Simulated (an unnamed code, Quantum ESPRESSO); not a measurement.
# RbBr (Pm-3m): third-order response, part 3 of 3

Wanted: vibrational spectra of RbBr (Pm-3m) from linear and non-linear response.

Quantum ESPRESSO 8.0 development, patched; DFT LDA, scalar-relativistic, plane waves, PseudoDojo norm-conserving pseudopotentials.

So far, mean static dielectric tensor (ions relaxed, fixed cell): step 6 (zone-centre analysis) 6.85. The relaxed cell has a = 3.967 Å (conventional setting).

## 8. Sum rules set otherwise: a sum rule for molecules or wires on a crystal

This rule also removes rotations, which suits molecules and not a crystal; it is tried to see the harm.

Input file dynmat.in:

```
&input
   fildyn = 'g.dyn'
   asr = 'zero-dim'
   fileig = 'dynmat.eig'
   lperm = .true.
/
```

Run with:

```bash
> dynmat.x -in dynmat.in > dynmat.out
```

The program printed:

```text
[banner, memory and clock lines left out]
Program DYNMAT v.8.0dev

     Reading Dynamical Matrix from file g.dyn
     ...Force constants read
     ...epsilon and Z* read
     ...Raman cross sections read
     Warning: this looks like a crystal, not a molecule in a box: use asr = 'crystal'
     Acoustic Sum Rule: || Z*(ASR) - Z*(orig)|| =    4.953808E-03
     Acoustic Sum Rule: ||dyn(ASR) - dyn(orig)||=    6.966646E-02
     Message from routine dynmat:
     WARNING: the charges keep any dipole. Ignore the strengths of the modes set to zero; with q typed a rigid rotation may get a frequency
     A direction for q was not specified:TO-LO splitting will be absent

     Polarizability (A^3 units)
     multiply by 0.579612 for Clausius-Mossotti correction (not under assume_isolated = 'mt')
        10.809232    0.000000    0.000000
         0.000000   10.809232    0.000000
         0.000000    0.000000   10.809232

     IR activities are in (D/A)^2/amu units

# mode   [cm-1]    [THz]      IR
    1     -0.00   -0.0000    0.2642
    2     -0.00   -0.0000    0.2076
    3     -0.00   -0.0000    0.0032
    4      0.00    0.0000    0.6444
    5      0.00    0.0000    0.5752
    6     88.77    2.6613    0.8473

Electronic dielectric permittivity tensor (relative, adimensional)
         3.175878    0.000000    0.000000
         0.000000    3.175878    0.000000
         0.000000    0.000000    3.175878

 ... with zone-center polar mode contributions
         4.400346    1.224468    1.224468
         1.224468    4.400346    1.224468
         1.224468    1.224468    4.400346
```

The program raised no error, yet the settings are not those of a careful run.

The fault: a sum rule for molecules or wires on a crystal; 2 optical modes are projected out to zero frequency, as if they were rotations, and the static dielectric tensor is spoilt.

For a crystal the rule has to be 'simple' or 'crystal'.

Zone-centre frequencies as printed; negative means imaginary. Modes:

```
mode  frequency (cm⁻¹)
   1                 0
   2                 0
   3                 0
   4                 0
   5                 0
   6             88.77
```

## 9. The LO-TO splitting (1 0 0)

A longitudinal polar mode sets up a macroscopic field that stiffens it; the term hangs on the direction from which q goes to zero.

Input file dynmat.in:

```
&input
   fildyn = 'g.dyn'
   asr = 'simple'
   fileig = 'dynmat.eig'
   q(1) = 1.0
   q(2) = 0.0
   q(3) = 0.0
/
```

Run with:

```bash
> dynmat.x -in dynmat.in > dynmat.out
```

The program printed:

```text
[banner, memory and clock lines left out]
Program DYNMAT v.8.0dev

     Reading Dynamical Matrix from file g.dyn
     ...Force constants read
     ...epsilon and Z* read
     ...Raman cross sections read

     Polarizability (A^3 units)
     multiply by 0.579612 for Clausius-Mossotti correction (not under assume_isolated = 'mt')
        10.809232    0.000000    0.000000
         0.000000   10.809232    0.000000
         0.000000    0.000000   10.809232

     IR activities are in (D/A)^2/amu units

# mode   [cm-1]    [THz]      IR
    1      0.00    0.0000    0.0000
    2      0.00    0.0000    0.0000
    3      0.00    0.0000    0.0000
    4     88.77    2.6613    0.8473
    5     88.77    2.6613    0.8473
    6    130.37    3.9083    0.8473
```

This step gave:

| Quantity | Value |
| --- | --- |
| highest mode moved by the LO-TO term | 130.4 cm⁻¹ |

Zone-centre frequencies as printed; negative means imaginary. Modes:

```
mode  frequency (cm⁻¹)
   1                 0
   2                 0
   3                 0
   4             88.77
   5             88.77
   6             130.4
```

The field moves one mode, from 89 to 130 cm⁻¹; the others stay.

## 10. Cross-check with the unnamed code

A second program on the same cell, potentials, cutoff and meshes tests the implementation of the phonon response, not its convergence. Its field response is summed in its own way. Its k mesh is centred on Γ.

This step: DFT LDA, scalar-relativistic, plane waves, PseudoDojo norm-conserving pseudopotentials (unnamed code).

Input file input.yaml:

```yaml
crystal:
  lattice:
    - [3.966950084, 0.0, 0.0]
    - [0.0, 3.966950084, 0.0]
    - [0.0, 0.0, 3.966950084]
  atoms:
    - { symbol: Rb, position: [0.0, 0.0, 0.0] }
    - { symbol: Br, position: [0.5, 0.5, 0.5] }
kpoints:
  mp_grid: { grid: [6, 6, 6] }
hamiltonian:
  xc: lda
  pseudopotentials: { kind: nc, accuracy: standard }
scf:
  occupations: { method: fixed }
output:
  eigenvalues: true
basis:
  ecutwfc: 598.65
phonons:
  method: dfpt
  dielectric: true
  rigid_motions: translations
  raman: true
```

Run with:

```bash
> dft run input.yaml --threads 2 --pin off --max-ram 4096MiB --backend cpu --events-out ev --progress --plain --runs-dir out
```

The program printed:

```text
Warning: basis.ecutwfc = 598.65 eV is below the records' recommended 598.650497 eV, and the density's cutoff is lower with it unless basis.ecutrho_ratio is high enough to keep the records' density cutoff: compare with a run at a higher cutoff
Engine: dft, x86_64-unknown-linux-gnu
Pseudopotentials: kind: nc
Pseudopotential: Rb, nc, valence charge 9, recommended cutoff 571.439111 eV (normal), Rb.nc.paw (PseudoDojo's, or run here from an input of PseudoDojo's; its table is named by hamiltonian.pseudopotentials.accuracy)
Pseudopotential: Br, nc, valence charge 7, recommended cutoff 598.650497 eV (normal), Br.nc.paw (PseudoDojo's, or run here from an input of PseudoDojo's; its table is named by hamiltonian.pseudopotentials.accuracy)
Functional definition: SPW92
  exchange = slater_x
  correlation = pw_c
Crystal: 2 atoms, lattice volume = 62.427 Å³
Basis set: ecut = 598.65 eV, 2103 PW (Γ), exchange–correlation on 64×64×64 points (8 copies of the dense FFT grid, shifted against one another)
Bands: 12, of which v1, the nominal top of the filled ones, is band 8 counted from 1 (7 counted from 0)
Symmetry: 48 space group operations
k-points: 40 of 216 (irreducible under 8 space group operations, time reversal used)
Non-local potential: Rb, projectors of the file, l = 0: 2, l = 1: 2, l = 2: 2
Non-local potential: Br, projectors of the file, l = 0: 2, l = 1: 2, l = 2: 2
Initial density: superposition of atomic densities (chi_scale 0.1, normalization cell, long waves kept (reshape's long-wave potential 0.00 eV rms))
Initial wavefunctions: pseudopotential atomic-orbital guess
Functional: x = slater, c = lda
SCF iter   1: F=—  HF=-1171.209666 eV  |F-HF|=—  |Δ(HF+E_count)|=         —  Δρ=3.28e-2  dr2=1.31e0  ethr=3.10e-3  ⟨swp⟩=5.5  Hψ=2865  notcnv=0  defer=10
preconditioner: auto → none  [insulator: Δε(μ)=3.058 eV  Ē_g=13.324 eV  n_scr=6 (ndim 8)  ℏωp=17.6 eV  f_vac=0.000  ε∞_Penn≈2.7]
SCF iter   2: F=—  HF=-1170.650544 eV  |F-HF|=—  |Δ(HF+E_count)|=   5.59e-1  Δρ=7.17e-3  dr2=4.31e-2  ethr=3.10e-3  ⟨swp⟩=3.0  Hψ=1337  notcnv=0  defer=43
SCF iter   3: F=—  HF=-1170.640716 eV  |F-HF|=—  |Δ(HF+E_count)|=   9.83e-3  Δρ=2.97e-3  dr2=4.88e-3  ethr=2.69e-4  ⟨swp⟩=2.0  Hψ=714  notcnv=0  defer=72
SCF iter   4: F=—  HF=-1170.640576 eV  |F-HF|=—  |Δ(HF+E_count)|=   1.40e-4  Δρ=6.77e-4  dr2=2.27e-4  ethr=3.05e-5  ⟨swp⟩=2.8  Hψ=678  notcnv=0  defer=74
SCF iter   5: F=—  HF=-1170.640623 eV  |F-HF|=—  |Δ(HF+E_count)|=   4.70e-5  Δρ=4.26e-5  dr2=1.15e-6  ethr=1.42e-6  ⟨swp⟩=1.9  Hψ=612  notcnv=0  defer=74
SCF iter   6: F=—  HF=-1170.640624 eV  |F-HF|=—  |Δ(HF+E_count)|=   5.56e-7  Δρ=7.94e-6  dr2=6.43e-8  ethr=7.16e-9  ⟨swp⟩=2.9  Hψ=842  notcnv=0  defer=17
SCF iter   7: F=—  HF=-1170.640624 eV  |F-HF|=—  |Δ(HF+E_count)|=   2.22e-8  Δρ=1.63e-6  dr2=2.19e-9  ethr=4.02e-10  ⟨swp⟩=2.0  Hψ=594  notcnv=0  defer=17
SCF iter   8: F=-1170.640624 eV  HF=-1170.640624 eV  |F-HF|=9.78e-12  |Δ(HF+E_count)|=  7.71e-10  Δρ=1.31e-7  dr2=1.31e-11  ethr=1.00e-12  ⟨swp⟩=10.8  Hψ=3797  notcnv=0
SCF 1 converged in 8 iterations: F = -1170.640624 eV  dr2 = 1.31e-11
DFPT response loops at Γ: preconditioner auto → none (the input reference at scf.mixing.eps_inf says where Resta's filter doesn't serve); β = 0.50; Broyden in place of MSR1
── the response to a field inside a basis, on 10×10×10 k-points: an SCF that follows is theirs, and a resumed run solves both again ──
Bands: 9, of which v1, the nominal top of the filled ones, is band 8 counted from 1 (7 counted from 0)
k-points: 35 of 1000
Initial density: handed on by an earlier stage of this run
Initial wavefunctions: pseudopotential atomic-orbital guess (no wavefunctions were taken with the density)
Eigensolver: Dense (35 Hₖ)
SCF iter   1: F=—  HF=-1170.640399 eV  |F-HF|=—  |Δ(HF+E_count)|=         —  Δρ=6.58e-5  dr2=3.18e-7  ethr=1.00e-1
preconditioner: auto → none  [insulator: Δε(μ)=4.422 eV  Ē_g=12.294 eV  n_scr=6 (ndim 8)  ℏωp=17.6 eV  f_vac=0.000  ε∞_Penn≈3.0]
SCF iter   2: F=—  HF=-1170.640399 eV  |F-HF|=—  |Δ(HF+E_count)|=   4.57e-7  Δρ=3.28e-5  dr2=7.46e-8  ethr=1.99e-9
SCF iter   3: F=—  HF=-1170.640399 eV  |F-HF|=—  |Δ(HF+E_count)|=   1.58e-7  Δρ=1.70e-6  dr2=2.14e-9  ethr=4.66e-10
SCF iter   4: F=-1170.640399 eV  HF=-1170.640399 eV  |F-HF|=2.27e-12  |Δ(HF+E_count)|=  6.13e-10  Δρ=1.59e-7  dr2=1.38e-11  ethr=1.34e-11
SCF 1 converged in 4 iterations: F = -1170.640399 eV  dr2 = 1.38e-11
DFPT response loops at Γ: mixed as the last ones told, above
DFPT response loops at Γ: mixed as the last ones told, above
SCF converged after 8 iterations
Free energy (F): -1170.640624 eV
Harris-Foulkes:  -1170.640624 eV  (|F-HF|=9.78e-12)
Internal energy: -1170.640624 eV  (E = F + TS)
E sigma→0 (E₀):  -1170.640624 eV
Fermi energy:    3.549252 eV
--- Per-component energies (eV) ---
  E_band       = -77.952385
  E_kinetic    = 318.988549
  E_local      = -484.268496  (includes V_loc(G=0)·N_el)
  E_nonlocal   = 30.127044
  E_hartree    = 150.821083
  E_xc         = -333.476430
  E_vxc        = -244.441715  (∫ρ·V_xc dr)
  E_ewald      = -852.832374
  E_smearing   = -0.000000  (= −TS)
  E_closure    = -0.000000  (closes the sum)
  Σ components = -1170.640624   (vs F -1170.640624, Δ=0.00e0)
--- Band table (eV; the first three rows and the last of 40) ---
  k-point 0: bands = [... 4 lower, -5.2987, 3.3940, 3.3940, 3.3940, 7.6615, 8.7003, 8.7003, 13.6918]
  k-point 1: bands = [... 4 lower, -5.2791, 2.7468, 3.3581, 3.3581, 8.4162, 8.9306, 9.4534, 13.5405]
  k-point 2: bands = [... 4 lower, -5.2395, 1.8032, 3.2828, 3.2828, 9.5755, 9.8688, 10.9943, 13.0993]
  k-point 39: bands = [... 4 lower, -5.6261, 1.8457, 1.8457, 1.8457, 11.9429, 11.9429, 11.9429, 13.3369]
--- Phonons (Γ-DFPT): 2 representative perturbations + reference, on 40 of 216 k-points (Σ response iterations 6) ---
  k mesh reduced under 8 symmetry operations, with k and −k counted as one. Each operation leaves every solved perturbation unchanged. A smaller set is not considered because the run solves the response to a homogeneous field
  ASR residual: 1.727e-4 → 0.000e0 eV/Å²; symmetrization residual: 6.483e-6 eV/Å²
  ASR residual per site (eV/Å²): 9.39e-5 1.73e-4
  Γ frequencies (cm⁻¹): 0.00 0.00 0.00 88.76 88.76 88.76
  ε∞ (high-frequency dielectric tensor):
        3.168370     0.000000     0.000000
        0.000000     3.168370     0.000000
        0.000000     0.000000     3.168370
  ε⁰ (static dielectric tensor: ions relaxed, cell fixed):
        6.829555     0.000000     0.000000
        0.000000     6.829555     0.000000
        0.000000     0.000000     6.829555
  ε⁰ − ε∞ (ionic part):
        3.661185     0.000000     0.000000
        0.000000     3.661185     0.000000
        0.000000     0.000000     3.661185
  softest optical mode at Γ: 88.76 cm⁻¹; the repairs (sum rule, projections) moved no ω² at Γ by more than (0.85 cm⁻¹)²
  Born effective charges Z* (e; rows j = field, columns β = displacement):
    site 0:
         1.22931    0.00000    0.00000
         0.00000    1.22931    0.00000
         0.00000    0.00000    1.22931
    site 1:
        -1.22931   -0.00000    0.00000
        -0.00000   -1.22931    0.00000
         0.00000    0.00000   -1.22931
  Z* charge neutrality: 3.482e-4 e pre-enforcement
  solved inside a basis spanned on kpoints, on 10×10×10 k-points: ε∞ is read to err by 6.7e-3, Z* by 9.6e-3 e (field_mesh: kpoints solves on kpoints); Z* is corrected for what the basis lacks
  Raman tensors (in the event stream and the table raman_tensors.tsv): an entry may err by 1.5e-3 Å², one of the second-order susceptibility by 5.1e-20 pm/V (basis, points and sum rule); their sum over the sites missed zero by 2.259e-21 Å² ahead of its enforcement
  optical modes at Γ without the LO–TO term, one row a degenerate level:
      ω (cm⁻¹)  modes    IR ((D/Å)²/amu)  static Raman (Å⁴/amu)  depolarisation
         88.76      3             2.5328                 0.0000               —
  optical modes at Γ + LO–TO along q̂ = [1.0000, 0.0000, 0.0000]:
      ω (cm⁻¹)  modes    IR ((D/Å)²/amu)  static Raman (Å⁴/amu)  depolarisation
         88.76      2             1.6885                 0.0000               —
        130.32      1             0.8443                 0.0000               —
  optical modes at Γ + LO–TO along q̂ = [0.0000, 1.0000, 0.0000]:
      ω (cm⁻¹)  modes    IR ((D/Å)²/amu)  static Raman (Å⁴/amu)  depolarisation
         88.76      2             1.6885                 0.0000               —
        130.32      1             0.8443                 0.0000               —
  optical modes at Γ + LO–TO along q̂ = [0.0000, 0.0000, 1.0000]:
      ω (cm⁻¹)  modes    IR ((D/Å)²/amu)  static Raman (Å⁴/amu)  depolarisation
         88.76      2             1.6885                 0.0000               —
        130.32      1             0.8443                 0.0000               —
```

The job ended after 35 s (2 threads; peak memory 0.62 GiB; 66 s of CPU time).

Read from the output:

```yaml
sum_rule_residual_before_enforcement: 1.73e-4 eV/Å²
miss_of_the_charge_sum_rule: 3.48e-4 e
estimated_error_of_the_dielectric_tensor: 0.006700
estimated_error_of_the_born_charges: 0.009580 e
highest_optical_zone_centre_mode_no_lo_to_term: 88.76 cm⁻¹
lowest_optical_zone_centre_mode: 88.76 cm⁻¹
mean_high_frequency_dielectric_constant: 3.168
largest_born_charge_in_size_third_of_the_trace: 1.229 e
mean_static_dielectric_constant: 6.830
highest_mode_moved_by_the_lo_to_term: 130.3 cm⁻¹
```

Transverse modes. Infrared lines, with heights relative to the strongest:

```
position (cm⁻¹)  label  IR intensity ((D/Å)²/amu), degenerate modes summed, relative
             89    T1u                                                           100
```

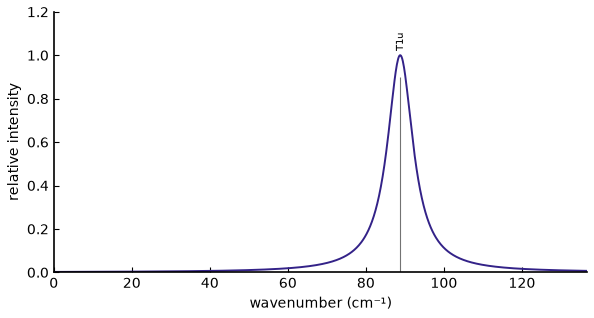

The infrared spectrum, broadened with Lorentzians of width 8 cm⁻¹; bars mark the lines.

## 11. The two compared: QE PseudoDojo and the unnamed code, PseudoDojo

Worked out from the results:

```
root-mean-square difference : 0.01 cm⁻¹
largest difference          : 0.01 cm⁻¹
```

Frequencies side by side, by row:

```
q (reciprocal lattice)  mode  QE PseudoDojo (cm⁻¹)  unnamed, PseudoDojo (cm⁻¹)
                 0 0 0     1                     0                          0
                 0 0 0     2                     0                          0
                 0 0 0     3                     0                          0
                 0 0 0     4                 88.77                      88.76
                 0 0 0     5                 88.77                      88.76
                 0 0 0     6                 88.77                      88.76
```

The two runs side by side. Further quantities:

```
                                                                               quantity  QE PseudoDojo  unnamed, PseudoDojo
                                                                                mean ε∞          3.176               3.168
largest Born charge in size (e; the first before, the second after the charge sum rule)          1.234               1.229
                                                       summed IR intensity ((D/Å)²/amu)          2.542               2.533
```

At the zone centre the largest difference (acoustic modes at Γ apart) is 0.01 % of the highest mode.

## 12. What came out

```json
{
 "space group after relaxation": "Pm-3m",
 "volume per atom": "31.2 Å³",
 "gap on the k-mesh": "4.11 eV",
 "highest optical zone-centre mode (no LO-TO term)": "88.8 cm⁻¹",
 "highest mode moved by the LO-TO term": "130.4 cm⁻¹",
 "mean high-frequency dielectric constant": "3.18",
 "largest Born charge in size (third of the trace)": "1.23 e",
 "mean static dielectric constant": "6.85",
 "imaginary optical modes at the zone centre (no q mesh in this session)": "none",
 "largest difference from the unnamed code, PseudoDojo": "0.01 cm⁻¹"
}
```

No mode is Raman active in this structure; the strongest infrared line lies at 89 cm⁻¹. At the LDA level the optical modes of RbBr (Pm-3m) at the zone centre (no LO-TO term) lie at 89 cm⁻¹. Along the directions run, the highest mode that the macroscopic field moves lies at 130 cm⁻¹. Lattice motion raises the mean dielectric constant from 3.176 to 6.849. The Born charge of Br is -1.234 e against a formal charge of -1, somewhat above it. The Lyddane-Sachs-Teller relation holds: (ωLO/ωTO)² is 2.16 and ε₀/ε∞ is 2.16. QE PseudoDojo and the unnamed code, PseudoDojo agree to 0.01 cm⁻¹ (0.01 % of the highest mode compared) on all solved modes but the acoustic ones at Γ, without the LO-TO term. These are harmonic frequencies at zero temperature: anharmonic shifts and linewidths and thermal expansion are left out. The build is a development version in which the Raman tensors of release 7.5 are mended; dynmat.x leaves out the electro-optic term of LO lines. The structure comes from a database and need not be the phase that is stable at ambient conditions.

[Host names and launcher messages were left out of these logs when they were recorded.]

[Logs are printed without paths, hosts, clocks, repeated set-up lines and the standing remarks that a program may print on its own settings, such as how far it seeks lower states.]

[Hosts, paths, dates, database ids (printed as entryN), source tags and the programs' standing remarks are cut or masked in the printed files.]
